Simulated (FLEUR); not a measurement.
# Bi: 5 runs along one coordinate

System: Bi (Im-3m, 1 atom in the cell).
Method: Kohn-Sham DFT of a periodic cell, RPBE, all-electron, no spin polarisation (FLEUR MaX-R8.1 (later development tree)).

The 5 runs differ only in the geometry, by an even scaling of the cell at fixed fractional positions. The structure derives from a Materials Project entry.

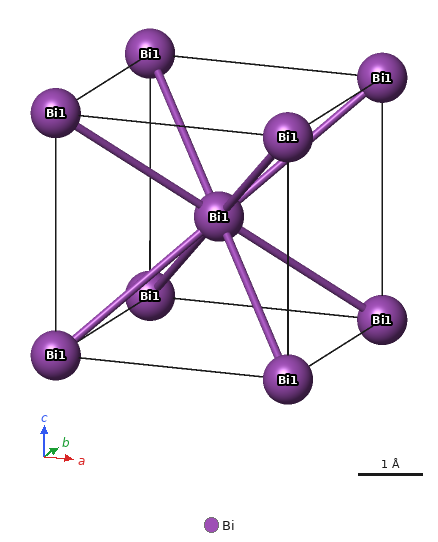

Figure 1. The structure of run 3 (ball-and-stick view of the cell 2 times as large as that of the calculation, set on its symmetry axes, seen slightly off an axis; atoms are numbered from 1 in the order of the input).

### Input of run 3
```
<?xml version="1.0" encoding="UTF-8" standalone="no"?>
<fleurInput fleurInputVersion="0.39">
   <comment>
      Bi                                                                                                  
   </comment>
   <calculationSetup>
      <cutoffs Kmax="4.1" Gmax="12.7" GmaxXC="12.7" numbands="0"/>
      <scfLoop itmax="60" minDistance="0.00001" maxIterBroyd="15" imix="Anderson" alpha="0.05" precondParam="0.0" spinf="2.0" sdNocoIR="T"/>
      <coreElectrons ctail="T" frcor="F" kcrel="0" coretail_lmax="0"/>
      <xcFunctional name="Rpbe" relativisticCorrections="F"/>
      <magnetism jspins="1"/>
      <soc l_soc="F" theta="0.0" phi="0.0" spav="F"/>
      <expertModes spex="0" secvar="F"/>
      <geometryOptimization l_f="F" forcealpha="1.0" forcemix="BFGS" epsdisp="0.00001" epsforce="0.00001"/>
      <ldaU l_linMix="F" mixParam="0.05" spinf="1.0"/>
   </calculationSetup>
   <cell>
      <bzIntegration valenceElectrons="21.0" mode="hist" fermiSmearingEnergy="0.00183747">
         <kPointListSelection listName="default-1"/>
         <!-- k-points included here -->
         <xi:include xmlns:xi="http://www.w3.org/2001/XInclude" href="kpts.xml"> </xi:include>
      </bzIntegration>
      <!-- symmetry operations included here -->
      <xi:include xmlns:xi="http://www.w3.org/2001/XInclude" href="sym.xml"> </xi:include>
      <bulkLattice scale="1.0">
         <bravaisMatrix>
            <row-1>   -3.7443610400225311     3.7443610400225311     3.7443610400225311</row-1>
            <row-2>    3.7443610400225311    -3.7443610400225311     3.7443610400225311</row-2>
            <row-3>    3.7443610400225311     3.7443610400225311    -3.7443610400225311</row-3>
         </bravaisMatrix>
      </bulkLattice>
   </cell>
   <atomSpecies>
      <species name="Bismuth (Bi)" element="Bi" atomicNumber="83">
         <mtSphere radius="2.66" gridPoints="879" logIncrement="0.015"/>
         <atomicCutoffs lmax="11" lnonsphr="8"/>
         <electronConfig flipSpins="F">
            <coreConfig>(1s1/2) (2s1/2) (2p1/2) (2p3/2) (3s1/2) (3p1/2) (3p3/2) (4s1/2) (3d3/2) (3d5/2) (4p1/2) (4p3/2) (5s1/2) (4d3/2) (4d5/2) (4f5/2) (4f7/2)</coreConfig>
            <valenceConfig>(5p1/2) (5p3/2) (6s1/2) (5d3/2) (5d5/2) (6p1/2) (6p3/2)</valenceConfig>
            <stateOccupation state="(6p1/2)" spinUp="0.500000" spinDown="0.500000"/>
            <stateOccupation state="(6p3/2)" spinUp="1.000000" spinDown="1.000000"/>
         </electronConfig>
         <energyParameters s="6" p="6" d="5" f="5"/>
         <lo type="SCLO" l="1" n="5" eDeriv="0"/>
         <lo type="SCLO" l="1" n="5" eDeriv="1"/>
         <lo type="SCLO" l="0" n="6" eDeriv="2"/>
         <lo type="SCLO" l="2" n="5" eDeriv="2"/>
         <lo type="SCLO" l="3" n="5" eDeriv="2"/>
      </species>
   </atomSpecies>
   <atomGroups>
      <atomGroup species="Bismuth (Bi)">
         <relPos label="                   1">.0000000000 .0000000000 .0000000000</relPos>
         <force calculate="T" relaxXYZ="TTT"/>
      </atomGroup>
   </atomGroups>
   <output dos="F" band="F" slice="F">
      <checks vchk="F" cdinf="F"/>
      <bandDOS minEnergy="-.5*Htr" maxEnergy="0.5*Htr" sigma="0.015" storeEVData="T"/>
      <vacuumDOS vacdos="F" integ="F" star="F" nstars="0" locx1="0.0" locy1="0.0" locx2="0.0" locy2="0.0" nstm="0" tworkf="0.0"/>
      <unfoldingBand unfoldBand="F" supercellX="1" supercellY="1" supercellZ="1"/>
      <plotting iplot="0" polar="F">
         <plot TwoD="T" vec1="  1.0  0.0  0.0" vec2="  0.0  1.0  0.0" vec3="  0.0  0.0  1.0" zero="  0.0  0.0  0.0" file="plot"/>
      </plotting>
      <chargeDensitySlicing numkpt="0" minEigenval="0.0" maxEigenval="0.0" nnne="0" pallst="F"/>
      <specialOutput eonly="F"/>
      <moessbauerParams electricFieldGradient="T" isomerShift="T" coreHyperfine="T" valenceHyperfine="T"/>
      <magneticCircularDichroism mcd="F" energyLo="-10.0" energyUp="0.0"/>
   </output>
  <!-- We include the file relax.xml here to enable relaxations (see documentation) -->
  <xi:include xmlns:xi="http://www.w3.org/2001/XInclude" href="relax.xml"> <xi:fallback/> </xi:include>
</fleurInput>
```

Run 2 has the same physical settings and fractional positions; its lattice vectors (Å) are:
```
  -1.954651    1.954651    1.954651
   1.954651   -1.954651    1.954651
   1.954651    1.954651   -1.954651
```

### Results, with one run withheld

| run | volume per atom (Å³) | free energy per atom, from the lowest run given (meV) |
| --- | --- | --- |
| 1 | 29.250 | 59.99 |
| 2 | 29.872 | ? |
| 3 | 31.117 | 9.64 |
| 4 | 32.362 | 0.00 |
| 5 | 32.984 | 0.82 |

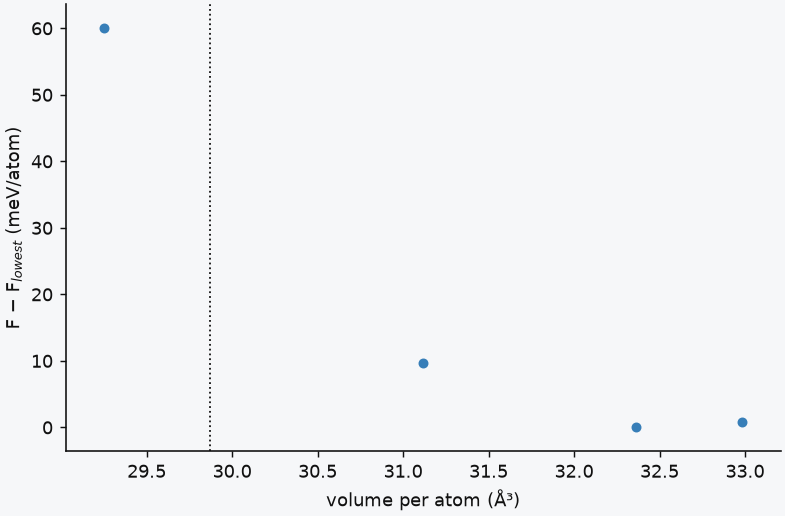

Figure 2. Free energy per atom of the runs given; the dotted line marks run 2.

What should run 2 give?

A quadratic polynomial in V^(−2/3) (the Birch–Murnaghan form), fitted to the 4 runs given, misses them by at most 0.09 meV per atom. With x = V^(−2/3) − 0.10053 Å⁻², it reads F = 6.2919 + 5519.7 x + 1.1749e+06 x² (meV per atom). At run 2 it gives 37.84 meV per atom, and the run itself gives 37.79. The fit has its minimum at 32.506 Å³ per atom, where V d²F/dV² gives 49.6 GPa: the bulk modulus at this level, since symmetry fixes the shape and the positions.

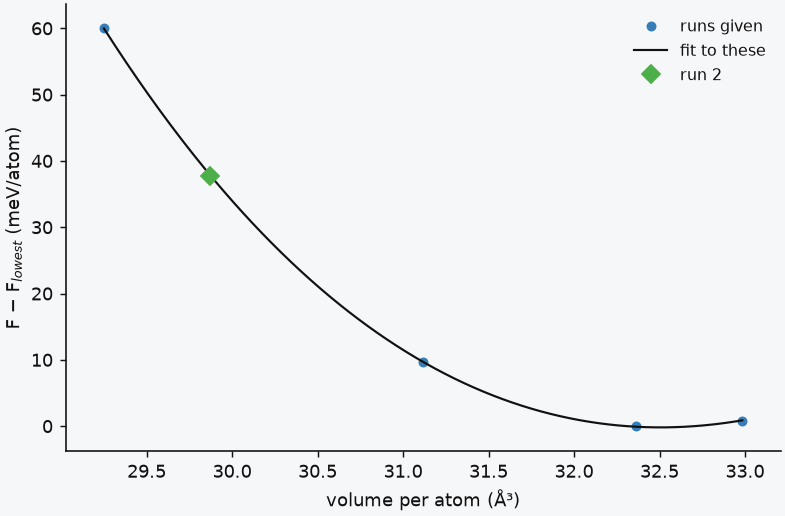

Figure 3. The fit and the withheld run.

### Output (run 2)
```
Welcome to FLEUR        (www.flapw.de)
      MaX-Release 8.1          (www.max-centre.eu)

 ========== k-point set info ==========
 Selected k-point list: default-1
 k-point list type: mesh
 9 x 9 x 9
 Number of k points: 35

 ------------Calculation Setup---------------------------
 Number of MPI-tasks      :            1
 Number of PE/node        :            1
 Number of OMP-threads    :            1
 Most efficient MPI parallelization for:
           1           5           7          35
 Additional eigenvalue parallelization possible
 Number of basis functions:          276
 Approximate size of matrices (H+S) per k-point:         0.001 GB
 --------------------------------------------------------

 Iteration:     1   Distance:      11.73428629 me/bohr^3

 Iteration:     2   Distance:      11.05691783 me/bohr^3

 Iteration:     3   Distance:       3.33398142 me/bohr^3

 Iteration:     4   Distance:       0.27334909 me/bohr^3

 Iteration:     5   Distance:       0.26533222 me/bohr^3

 Iteration:     6   Distance:       0.05593357 me/bohr^3

 Iteration:     7   Distance:       0.00587072 me/bohr^3

 Iteration:     8   Distance:       0.00564306 me/bohr^3

 Iteration:     9   Distance:       0.00041308 me/bohr^3

 Iteration:    10   Distance:       0.00016666 me/bohr^3

 Iteration:    11   Distance:       0.00001806 me/bohr^3

 Iteration:    12   Distance:       0.00000132 me/bohr^3

 ********************************************************************
 Run finished successfully
 Stop message:
   all done
 ********************************************************************
```

Notes: Spin–orbit coupling is left out, which matters for Bi.

Wall times: RPBE equation of state (4 runs), 14 to 16 s each; RPBE band structure, 17 s. They ran on one thread of Arm Neoverse V1. Launch command of the longest: `inpgen -f crystal.txt -profile fastHighL; fleur_MPI; fleur_MPI (bands)`. Each time covers all that its run computed. The hosts were shared with other jobs.
